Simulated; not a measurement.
# Settings and their price: Pnnm (COD entry) AlH3, size series (192 atoms)

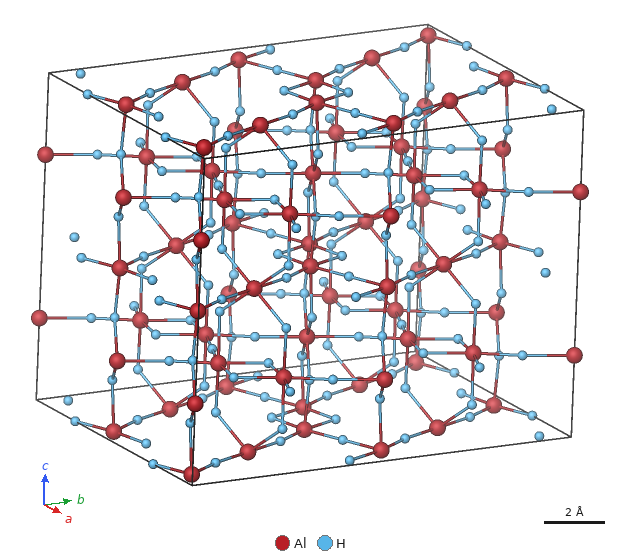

The cell (aluminium red, hydrogen blue). Bonds to atoms that aren't drawn are left out. Some periodic images of atoms are drawn too.

The cell holds 192 atoms: 48 Al and 144 H. Cell: a = 10.761 Å, b = 14.711 Å, c = 11.550 Å, α = 90.0°, β = 90.0°, γ = 90.0°. It derives from AlH3 (Pnnm, COD entry), repeated 2×2×2. Pnnm (COD entry) AlH3 (cell 5.381, 7.356, 5.775, 90, 90, 90), 2 x 2 x 2 conventional cells; ideal positions.

Geometry: as built.

Reference run: Kohn-Sham DFT, PBE, PAW (set soft_2), plane waves, cutoff 420 eV, Γ point, fermi-dirac smearing of 0.05 eV.

| Property | Result |
| --- | --- |
| r.m.s. force component | 0.3668 eV/Å |
| pressure | 0.2511 GPa |
| gap (highest filled to lowest empty level) | 3.085 eV |
| SCF cycles | 7 |
| time | 19 s on 4 threads of Arm Neoverse V2, shared host |

Q: Estimate how much each variant changes the results, and its time and memory.
- functional PBE0
- support functions medium
- r2SCAN+rVV10 (500 eV)
- functional r2SCAN (500 eV)
- k-mesh 2×2×2
- cutoff 250 eV
- accuracy high
- spin polarised
- crystal.symmetry.detect = false

Each row is set against the plane-wave reference (Kohn-Sham DFT, PBE, PAW (set soft_2), plane waves; r.m.s. force component 0.367 eV/Å). Energies are set beside the reference only for runs with its functional, potentials and electron count. The program adds a Pulay correction for the finite basis to its stress, so pressure follows the cutoff otherwise than in a code without one. Times are for 4 threads of Arm Neoverse V2, shared host. The reference's time includes grids, which some other runs skip.

```
                            run  Δ force, r.m.s. (meV/Å)  share of r.m.s. force (%)  Δ energy (meV/atom)  Δ pressure (GPa)  Δ gap (eV)  cycles     time  host memory (GiB)
                      reference                        -                          -                    -                 -           -       7     19 s                1.9
                functional PBE0                     35.5                       9.69                    -             -1.70        1.83      13  3.5 min                5.0
       support functions medium                    0.553                      0.151                -1.84           -0.0067     -1.0e-4      10     66 s                2.0
          r2SCAN+rVV10 (500 eV)                     47.1                       12.8                    -             -2.23       0.529       7     62 s                5.7
     functional r2SCAN (500 eV)                     55.3                       15.1                    -             -1.94       0.557       7     35 s                4.4
                   k-mesh 2×2×2                     7.37                       2.01                -4.17           -0.0639     -0.0484       7  2.6 min                6.6
                  cutoff 250 eV                     28.3                       7.72                 66.3             0.689     -0.0103       7      9 s                1.1
                  accuracy high                    0.003                     7.0e-4                    0                 0           0       8     18 s                2.1
               spin polarised §                    0.001                     4.0e-4                    0                 0           0      11     23 s                3.0
crystal.symmetry.detect = false                    0.002                     6.0e-4                    -                 0           0       7     18 s                1.9
```

§ No starting moments were typed, so this run doesn't test for magnetism.

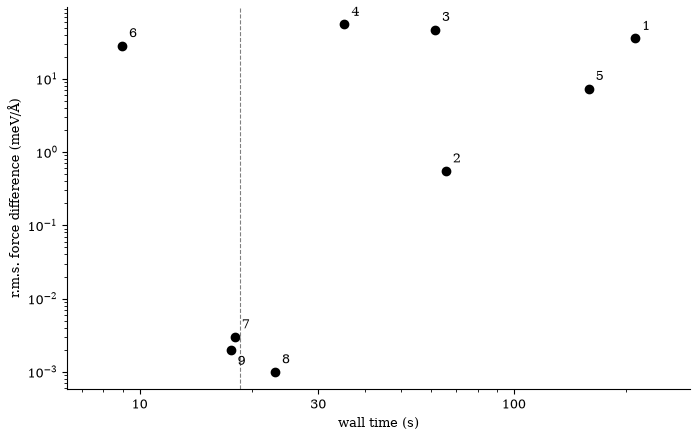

Force difference from the reference against wall time; the dashed line marks the reference's time. Points: 1 functional PBE0; 2 support functions medium; 3 r2SCAN+rVV10 (500 eV); 4 functional r2SCAN (500 eV); 5 k-mesh 2×2×2; 6 cutoff 250 eV; 7 accuracy high; 8 spin polarised; 9 crystal.symmetry.detect = false.

Spin polarised had no effect here: forces stay within 0.002 meV/Å and the energy within 0.002 meV/atom. Among the changes of functional, dispersion, potentials or spin set against this reference that can be judged, functional r2SCAN (500 eV) moves the forces most, by 55 meV/Å r.m.s. (15 %). Left aside, for changing more than the model or being in doubt: spin polarised (0.001 meV/Å). Among numerical settings that move the forces the force difference runs from 0.002 meV/Å (crystal.symmetry.detect = false) to 28 meV/Å (cutoff 250 eV). The tighter setting k-mesh 2×2×2 moves forces by 2.0 %, so the reference isn't converged in that respect. At 192 atoms the run with support functions medium takes roughly 3.6 times the time of plane waves (whose run also made extra analyses, so the like-for-like ratio is larger), in 10 SCF cycles against 7. Differences between support functions and plane waves include what basis error the plane-wave run still has. The gap changes by +1.83 eV with PBE0. 

[Logs are printed without paths, hosts, clocks, repeated set-up lines and the standing remarks that a program may print on its own settings, such as how far it seeks lower states.]

[Hosts, paths, dates, database ids (printed as entryN), source tags and the programs' standing remarks are cut or masked in the printed files.]
